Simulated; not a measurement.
# C₃H₆BN: one molecule under many settings

How do the results and run time of C₃H₆BN respond when the settings are drawn wide?

Method: the settings change from run to run; program: unnamed code, Gaussian basis.

## Step 1: The relaxed structure

An earlier PBE0-D4 in a triple-zeta def2 set relaxation fixed the geometry.

SMILES `CB1N=C1C`, 11 atoms, charge 0, spin multiplicity 1.

Atoms are counted from 1 here; the program's logs count them from 0.

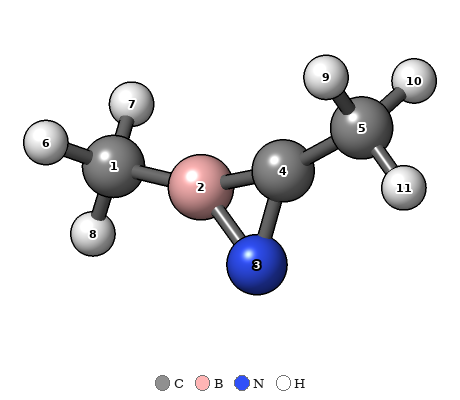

The geometry (carbon grey, boron pink, nitrogen blue, hydrogen white); atoms are numbered from 1 in the order of the file.

## Step 2: PBE/def2-SVPD

This run has multiplicity 3, atoms shaken by 0.03 Å, D4 dispersion.

in.yaml

```yaml
crystal:
  periodic: [false, false, false]
  atoms:
    - {symbol: C, position_ang: [-1.832065, -0.853380, 0.798612]}
    - {symbol: B, position_ang: [-0.387186, -0.510391, 0.441005]}
    - {symbol: N, position_ang: [0.959140, -0.789542, 0.787622]}
    - {symbol: C, position_ang: [0.743505, 0.213613, -0.173742]}
    - {symbol: C, position_ang: [1.649770, 0.977799, -0.992442]}
    - {symbol: H, position_ang: [-2.201701, -0.076401, 1.488662]}
    - {symbol: H, position_ang: [-2.522656, -0.812993, -0.111458]}
    - {symbol: H, position_ang: [-1.979295, -1.783349, 1.312819]}
    - {symbol: H, position_ang: [1.480944, 2.035395, -0.738099]}
    - {symbol: H, position_ang: [1.478306, 0.862639, -2.045316]}
    - {symbol: H, position_ang: [2.649268, 0.784381, -0.738912]}
basis:
  gaussian: {orbitals: def2-SVPD}
magnetization: {spin_polarized: true, initial_magnetization: 2}
hamiltonian: {xc: {name: PBE}, dispersion: d4}
```

Started as:

```
dft run in.yaml --threads 2 --pin off --events-out ev --progress --plain --max-ram 4352MiB
```

Log:

```text
Functional definition: PBE
  name "PBE"
  cite "Perdew, Burke & Ernzerhof, Phys. Rev. Lett. 77, 3865 (1996) doi:10.1103/PhysRevLett.77.3865"
  parent pbe
  parameter kappa = 0.804
  parameter beta = 0.06672455060314922
  exchange = pbe_x(kappa = kappa, mu = beta*pi^2/3)
  correlation = pbe_c(beta = beta)
1225 factors; their error is unknown
mean field evaluation 1: about -5348.1152 eV, gradient 5.0e1 eV
mean field evaluation 2: about -5326.8297 eV, gradient 7.3e1 eV
mean field evaluation 4: about -5359.9708 eV, gradient 8.4e0 eV
mean field evaluation 8: about -5360.3194 eV, gradient 1.7e-1 eV
mean field evaluation 16: about -5360.2554 eV, gradient 1.9e-3 eV
mean field -5360.25538137 eV, -196.9857519538 hartree, gradient 4.6e-5 eV, S^2 2.009372; 0 other end points of the search recorded, 0 dependent functions left out
reference -5360.25543699 eV, -196.9857539977 hartree; 19, 17 occupied and 129, 131 virtual orbitals, 1225 factors
Total energy: -5360.43534436 eV, -196.9923654716 hartree
```

Wall time 2 s (2 threads of Intel Xeon 6975P-C, shared host).

⟨S²⟩ 2.009.

## Step 3: SPW92/def2-SVP

Set apart from the defaults: a grid of angular degree 47.

in.yaml

```yaml
crystal:
  periodic: [false, false, false]
  atoms:
    - {symbol: C, position_ang: [-1.865478, -0.825775, 0.807133]}
    - {symbol: B, position_ang: [-0.402189, -0.492062, 0.439537]}
    - {symbol: N, position_ang: [0.969381, -0.804047, 0.699581]}
    - {symbol: C, position_ang: [0.751453, 0.143862, -0.170655]}
    - {symbol: C, position_ang: [1.670206, 0.976694, -0.962911]}
    - {symbol: H, position_ang: [-2.245823, -0.052698, 1.484012]}
    - {symbol: H, position_ang: [-2.519904, -0.818610, -0.067487]}
    - {symbol: H, position_ang: [-1.959877, -1.786542, 1.317223]}
    - {symbol: H, position_ang: [1.493004, 2.032273, -0.741860]}
    - {symbol: H, position_ang: [1.461902, 0.843556, -2.027523]}
    - {symbol: H, position_ang: [2.712725, 0.726150, -0.756550]}
basis:
  gaussian: {orbitals: def2-SVP, final_grid: {core_spheres: 20, valence_spheres: 16, degree: 47}}
hamiltonian: {xc: {name: SPW92}}
output: {forces: true}
```

Launched as before.

Log (excerpt; [...] marks lines left out):

```text
Functional definition: SPW92
  name "SPW92"
  cite "Dirac, Proc. Camb. Phil. Soc. 26, 376 (1930) doi:10.1017/S0305004100016108"
  cite "Slater, Phys. Rev. 81, 385 (1951) doi:10.1103/PhysRev.81.385"
  cite "Perdew & Wang, Phys. Rev. B 45, 13244 (1992) doi:10.1103/PhysRevB.45.13244"
[...]
1148 factors; their error is unknown
[...]
mean field -5320.51709044 eV, -195.5253966977 hartree, gradient 6.3e-5 eV, S^2 0.000000; 0 other end points of the search recorded, 0 dependent functions left out
[...]
reference -5320.51712386 eV, -195.5253979258 hartree; 18, 18 occupied and 82, 82 virtual orbitals, 1148 factors
Total energy: -5320.51712386 eV, -195.5253979258 hartree
Atom 0 at    -1.865478    -0.825775     0.807133 Å, force     0.765974     0.070739    -0.201782 eV/Å
Atom 1 at    -0.402189    -0.492062     0.439537 Å, force    -0.592483    -0.119865     0.151583 eV/Å
Atom 2 at     0.969381    -0.804047     0.699581 Å, force     0.173921    -0.271394     0.247623 eV/Å
Atom 3 at     0.751453     0.143862    -0.170655 Å, force     0.360712     0.501877    -0.472767 eV/Å
Atom 4 at     1.670206     0.976694    -0.962911 Å, force    -0.478248    -0.511847     0.485246 eV/Å
Atom 5 at    -2.245823    -0.052698     1.484012 Å, force    -0.188548     0.426060     0.348828 eV/Å
Atom 6 at    -2.519904    -0.818610    -0.067487 Å, force    -0.359349     0.037754    -0.483948 eV/Å
Atom 7 at    -1.959877    -1.786542     1.317223 Å, force    -0.040937    -0.533535     0.304085 eV/Å
Atom 8 at     1.493004     2.032273    -0.741860 Å, force    -0.116140     0.600709     0.092374 eV/Å
Atom 9 at     1.461902     0.843556    -2.027523 Å, force    -0.132978    -0.041984    -0.603058 eV/Å
Atom 10 at     2.712725     0.726150    -0.756550 Å, force     0.608077    -0.158514     0.131815 eV/Å
Dipole moment:    -0.162280     0.315295    -0.264592 e Å
```

Run time: 0.85 s. Hardware: 2 threads of Intel Xeon 6975P-C, shared host.

Largest force 0.852 eV/Å, dipole 2.13 D.

## Step 4: PBE-QIDH/ANO-RCC-VTZP

in.yaml, as its differences from that of step 3:

```diff
@@ -15,4 +15,3 @@
 basis:
-  gaussian: {orbitals: def2-SVP, final_grid: {core_spheres: 20, valence_spheres: 16, degree: 47}}
-hamiltonian: {xc: {name: SPW92}}
-output: {forces: true}
+  gaussian: {orbitals: ANO-RCC-VTZP}
+hamiltonian: {xc: {name: PBE-QIDH}}
```

Launched as before.

Log (excerpt; [...] marks lines left out):

```text
Functional definition: PBE-QIDH
  name "PBE-QIDH"
  cite "Brémond, Sancho-García, Pérez-Jiménez & Adamo, J. Chem. Phys. 141, 031101 (2014) doi:10.1063/1.4890314"
  cite "Perdew, Burke & Ernzerhof, Phys. Rev. Lett. 77, 3865 (1996) doi:10.1103/PhysRevLett.77.3865"
[...]
1342 factors; integrals over basis functions are off by at most 1.1e-3 eV
[...]
mean field -5363.39301996 eV, -197.1010580453 hartree, gradient 5.1e-6 eV, S^2 0.000000; 0 other end points of the search recorded, 0 dependent functions left out
5 core orbitals not correlated: weight in the atoms' cores, before any rotation towards them, 1.000 or more for the frozen orbitals, at most 0.000 for the correlated occupied ones
reference -5363.39303962 eV, -197.1010587675 hartree; 13, 13 occupied and 216, 216 virtual orbitals, 1342 factors
second order -24.20944984 eV of doubles, -0.00000000 eV of singles
Total energy: -5371.46285623 eV, -197.3976190582 hartree
Relativity: scalar
```

Wall time 11 s (2 threads of Intel Xeon 6975P-C, shared host); peak memory 0.68 GiB.

## Step 5: BHLYP/def2-TZVP

Options: atoms shaken by 0.03 Å, density fitting with def2-universal-jkfit, D3(BJ) dispersion.

in.yaml

```yaml
crystal:
  periodic: [false, false, false]
  atoms:
    - {symbol: C, position_ang: [-1.864392, -0.850166, 0.804876]}
    - {symbol: B, position_ang: [-0.430713, -0.497596, 0.412224]}
    - {symbol: N, position_ang: [1.061676, -0.805045, 0.675586]}
    - {symbol: C, position_ang: [0.757640, 0.149140, -0.120964]}
    - {symbol: C, position_ang: [1.696381, 0.945668, -0.960455]}
    - {symbol: H, position_ang: [-2.241113, -0.036934, 1.481678]}
    - {symbol: H, position_ang: [-2.531586, -0.812162, -0.101802]}
    - {symbol: H, position_ang: [-1.913738, -1.741915, 1.333011]}
    - {symbol: H, position_ang: [1.467014, 1.996102, -0.758039]}
    - {symbol: H, position_ang: [1.466504, 0.811142, -2.004497]}
    - {symbol: H, position_ang: [2.748279, 0.767742, -0.715616]}
basis:
  gaussian: {orbitals: def2-TZVP, fitting: {mean_field: def2-universal-jkfit}}
hamiltonian: {xc: {name: BHLYP}, dispersion: d3bj}
output: {forces: true}
```

Launched as before.

Log (excerpt; [...] marks lines left out):

```text
Functional definition: BHLYP
  name "BHLYP"
  cite "Becke, J. Chem. Phys. 98, 1372 (1993) doi:10.1063/1.464304"
  cite "Becke, Phys. Rev. A 38, 3098 (1988) doi:10.1103/PhysRevA.38.3098"
  cite "Lee, Yang & Parr, Phys. Rev. B 37, 785 (1988) doi:10.1103/PhysRevB.37.785"
[...]
485 factors; integrals over basis functions are off by at most 4.0e-1 eV
[...]
mean field -5372.92211558 eV, -197.4512458500 hartree, gradient 4.5e-5 eV, S^2 0.000000; 0 other end points of the search recorded, 0 dependent functions left out
[...]
reference -5372.92230175 eV, -197.4512526916 hartree; 18, 18 occupied and 173, 173 virtual orbitals, 485 factors
Total energy: -5373.16741223 eV, -197.4602603356 hartree
Atom 0 at    -1.864392    -0.850166     0.804876 Å, force    -0.935763     2.499973    -1.170770 eV/Å
Atom 1 at    -0.430713    -0.497596     0.412224 Å, force     3.221530    -0.207949     0.684466 eV/Å
Atom 2 at     1.061676    -0.805045     0.675586 Å, force    -3.148716     0.057512     0.110086 eV/Å
Atom 3 at     0.757640     0.149140    -0.120964 Å, force     0.945576    -0.180311    -0.966387 eV/Å
Atom 4 at     1.696381     0.945668    -0.960455 Å, force    -0.654299     1.052171     0.723219 eV/Å
Atom 5 at    -2.241113    -0.036934     1.481678 Å, force     0.376559    -0.736733    -0.649414 eV/Å
Atom 6 at    -2.531586    -0.812162    -0.101802 Å, force     0.631323    -0.328813     1.145924 eV/Å
Atom 7 at    -1.913738    -1.741915     1.333011 Å, force    -0.356255    -1.603621     0.652779 eV/Å
Atom 8 at     1.467014     1.996102    -0.758039 Å, force     0.254920    -0.103080    -0.134918 eV/Å
Atom 9 at     1.466504     0.811142    -2.004497 Å, force     0.178106    -0.232697    -0.215344 eV/Å
Atom 10 at     2.748279     0.767742    -0.715616 Å, force    -0.512981    -0.216452    -0.179641 eV/Å
Dipole moment:    -0.314621     0.292023    -0.247931 e Å
```

Wall time 1.6 s (2 threads of Intel Xeon 6975P-C, shared host).

Largest force 3.300 eV/Å, dipole 2.38 D.

## Step 6: PBEsol/cc-pVTZ-DK

Set apart from the defaults: charge -1, multiplicity 2.

in.yaml

```yaml
crystal:
  periodic: [false, false, false]
  atoms:
    - {symbol: C, position_ang: [-1.865478, -0.825775, 0.807133]}
    - {symbol: B, position_ang: [-0.402189, -0.492062, 0.439537]}
    - {symbol: N, position_ang: [0.969381, -0.804047, 0.699581]}
    - {symbol: C, position_ang: [0.751453, 0.143862, -0.170655]}
    - {symbol: C, position_ang: [1.670206, 0.976694, -0.962911]}
    - {symbol: H, position_ang: [-2.245823, -0.052698, 1.484012]}
    - {symbol: H, position_ang: [-2.519904, -0.818610, -0.067487]}
    - {symbol: H, position_ang: [-1.959877, -1.786542, 1.317223]}
    - {symbol: H, position_ang: [1.493004, 2.032273, -0.741860]}
    - {symbol: H, position_ang: [1.461902, 0.843556, -2.027523]}
    - {symbol: H, position_ang: [2.712725, 0.726150, -0.756550]}
basis:
  gaussian: {orbitals: cc-pVTZ-DK}
total_charge: -1
magnetization: {spin_polarized: true, initial_magnetization: 1}
hamiltonian: {xc: {name: PBEsol}}
output: {forces: true}
```

The command is unchanged.

Log (excerpt; [...] marks lines left out):

```text
Functional definition: PBEsol
  name "PBEsol"
  cite "Perdew et al., Phys. Rev. Lett. 100, 136406 (2008) doi:10.1103/PhysRevLett.100.136406"
  cite "Perdew, Burke & Ernzerhof, Phys. Rev. Lett. 77, 3865 (1996) doi:10.1103/PhysRevLett.77.3865"
  parent pbesol
[...]
1246 factors; their error is unknown
[...]
mean field -5346.35764864 eV, -196.4750196960 hartree, gradient 1.2e-5 eV, S^2 0.754004; 10 other end points of the search recorded, 0 dependent functions left out
[...]
reference -5346.35769561 eV, -196.4750214222 hartree; 19, 18 occupied and 215, 216 virtual orbitals, 1246 factors
Total energy: -5346.35769561 eV, -196.4750214222 hartree
Relativity: scalar
Atom 0 at    -1.865478    -0.825775     0.807133 Å, force     0.123973     0.005467     0.046006 eV/Å
Atom 1 at    -0.402189    -0.492062     0.439537 Å, force     0.571696     0.645293    -0.684681 eV/Å
Atom 2 at     0.969381    -0.804047     0.699581 Å, force     1.431209    -4.078874     3.994241 eV/Å
Atom 3 at     0.751453     0.143862    -0.170655 Å, force    -1.438620     2.945293    -3.449393 eV/Å
Atom 4 at     1.670206     0.976694    -0.962911 Å, force    -0.895128    -0.662939     0.196916 eV/Å
Atom 5 at    -2.245823    -0.052698     1.484012 Å, force    -0.253585     0.300593     0.388771 eV/Å
Atom 6 at    -2.519904    -0.818610    -0.067487 Å, force    -0.274350    -0.019706    -0.377225 eV/Å
Atom 7 at    -1.959877    -1.786542     1.317223 Å, force    -0.150706    -0.404901     0.237105 eV/Å
Atom 8 at     1.493004     2.032273    -0.741860 Å, force     0.198738     1.237756     0.023569 eV/Å
Atom 9 at     1.461902     0.843556    -2.027523 Å, force     0.176110     0.136287    -0.467454 eV/Å
Atom 10 at     2.712725     0.726150    -0.756550 Å, force     0.510665    -0.104269     0.092143 eV/Å
Dipole moment:    -0.226854     0.198516    -0.179949 e Å
```

Wall time 14 s (2 threads of Intel Xeon 6975P-C, shared host); peak memory 0.71 GiB.

Largest force 5.886 eV/Å, ⟨S²⟩ 0.754.

(Continued in part 2 of 2.)
